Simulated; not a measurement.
# Infrared spectrum of AlP from first principles

AlP (space group P6₃mc, No. 186), with a = 3.830 Å and c = 6.290 Å. Zone-centre modes computed with LDA by linear response (a plane-wave cutoff of 653 eV and 9 × 9 × 4 k-points). Each line is drawn with a width of 12 cm⁻¹, chosen for the plot; the lines are those of transverse modes, and the longitudinal ones of polar modes lie higher.

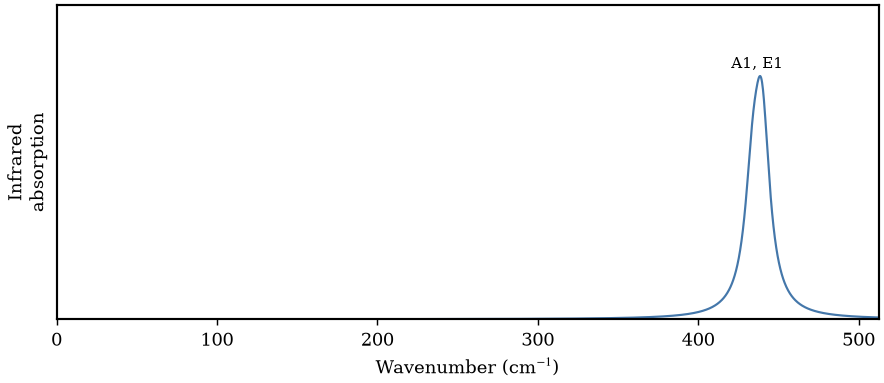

The primitive cell has four atoms, so there are 9 optical modes at the zone centre; they fall on six frequencies. In the infrared spectrum the E1 mode at 439.7 cm⁻¹ is the strongest.

```
frequency (cm⁻¹)  modes  infrared (strongest = 100)
           100.2      2                           0
           335.8      1                           0
           399.6      1                           0
           425.6      2                           0
           434.0      1                          58
           439.7      2                         100
```

AlP normally takes another structure (F4̄3m).

Cost of the run (DFPT phonons, LDA, AlP, 4 atoms, k-mesh 9×9×4, cutoff 653.1 eV): 39 s of wall time on 4 threads of Arm Neoverse V1, shared host.
